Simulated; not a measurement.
C3H7NO2: single-point calculation

System: C3H7NO2, SMILES COC=C(N)O.
Method: RKS B97M-V/6-31++G**.

The geometry comes from this level: PBE0-D4/def2-TZVP.

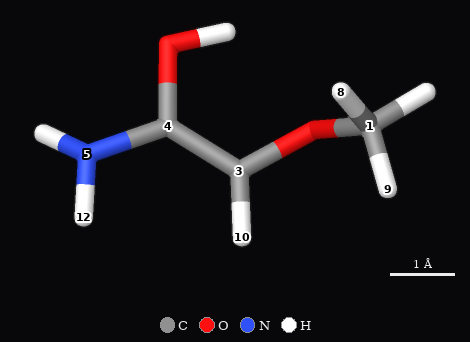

Figure 1. The input geometry (stick view, seen at a tilt; atoms are numbered from 1 in the order of the input).

The input
```yaml
crystal:
  periodic: [false, false, false]
  atoms:
    - {symbol: C, position_ang: [-1.354345, 1.691988, -0.038253]}
    - {symbol: O, position_ang: [-1.267402, 0.291837, 0.128404]}
    - {symbol: C, position_ang: [-0.188102, -0.268037, -0.526513]}
    - {symbol: C, position_ang: [0.744421, -0.878004, 0.216025]}
    - {symbol: N, position_ang: [1.917467, -1.446545, -0.237338]}
    - {symbol: O, position_ang: [0.629599, -0.963047, 1.557434]}
    - {symbol: H, position_ang: [-2.229872, 2.031861, 0.516659]}
    - {symbol: H, position_ang: [-0.457080, 2.193210, 0.342088]}
    - {symbol: H, position_ang: [-1.479730, 1.952354, -1.095956]}
    - {symbol: H, position_ang: [-0.161153, -0.213159, -1.608787]}
    - {symbol: H, position_ang: [2.137475, -2.314457, 0.230684]}
    - {symbol: H, position_ang: [1.958742, -1.540887, -1.239642]}
    - {symbol: H, position_ang: [-0.229621, -0.571913, 1.769894]}
basis:
  gaussian: {orbitals: "6-31++G**"}
hamiltonian: {xc: {name: B97M-V}}
```

Hardware: 4 threads of AMD EPYC, 23 GiB of memory available, shared host.

Launched with:
```bash
dft run in.yaml --threads 4 --pin off --events-out ev --progress --plain --max-ram 10444MiB
```

Log
```
Functional definition: B97M-V
  name "B97M-V"
  cite "Mardirossian & Head-Gordon, J. Chem. Phys. 142, 074111 (2015) doi:10.1063/1.4907719"
  cite "Becke, J. Chem. Phys. 107, 8554 (1997) doi:10.1063/1.475007"
  cite "Vydrov & Van Voorhis, J. Chem. Phys. 133, 244103 (2010) doi:10.1063/1.3521275"
  # Of w^i u^j: cxij and so on, Table III.
  parameter cx00 = 1.000
  parameter cx01 = 1.308
  parameter cx02 = 1.901
  parameter cx10 = 0.416
  parameter cx11 = 3.070
  parameter css00 = 1.000
  parameter css02 = -1.855
  parameter css10 = -5.668
  parameter css32 = -20.497
  parameter css42 = -20.364
  parameter cos00 = 1.000
  parameter cos01 = 1.573
  parameter cos03 = -6.298
  parameter cos10 = 2.535
  parameter cos32 = -6.427
  parameter b = 6.0
  parameter c = 0.01
  gx(w, u) = cx00 + cx01*u + cx02*u^2 + (cx10 + cx11*u)*w
  gss(w, u) = css00 + css02*u^2 + css10*w + (css32*w^3 + css42*w^4)*u^2
  gos(w, u) = cos00 + cos01*u + cos03*u^3 + cos10*w + cos32*w^3*u^2
  exchange = spin_sum(e_x_unif_s*gx(b97_w, b97_u_x))
  correlation = spin_sum(e_c_pw_mod_same_spin*gss(b97_w, b97_u_same))
      + integral(e_c_pw_mod_opposite_spin*gos(b97_w_opposite, b97_u_opposite)) + vv10(b, c)
1524 factors; their error is unknown
mean field evaluation 1: about -8794.6430 eV, gradient 7.6e1 eV
mean field evaluation 2: about -8776.3557 eV, gradient 1.1e2 eV
mean field evaluation 4: about -8807.1540 eV, gradient 8.9e0 eV
mean field evaluation 8: about -8807.3073 eV, gradient 3.4e-1 eV
mean field evaluation 16: about -8807.2226 eV, gradient 1.2e-3 eV
mean field -8807.22264286 eV, -323.6594623751 hartree, gradient 2.1e-5 eV, S^2 0.000000; 0 other end points of the search recorded, 0 dependent functions left out
reference -8807.22278745 eV, -323.6594676887 hartree; 24, 24 occupied and 132, 132 virtual orbitals, 1524 factors
Total energy: -8807.22278745 eV, -323.6594676887 hartree
```

Results in brief

| quantity | value |
| --- | --- |
| outcome | converged |
| total energy | −8807.2228 eV |
| SCF solution under orbital rotations | stable |
| wall time | 4.8 s (CPU time 18 s) |
| peak memory | 0.56 GiB |
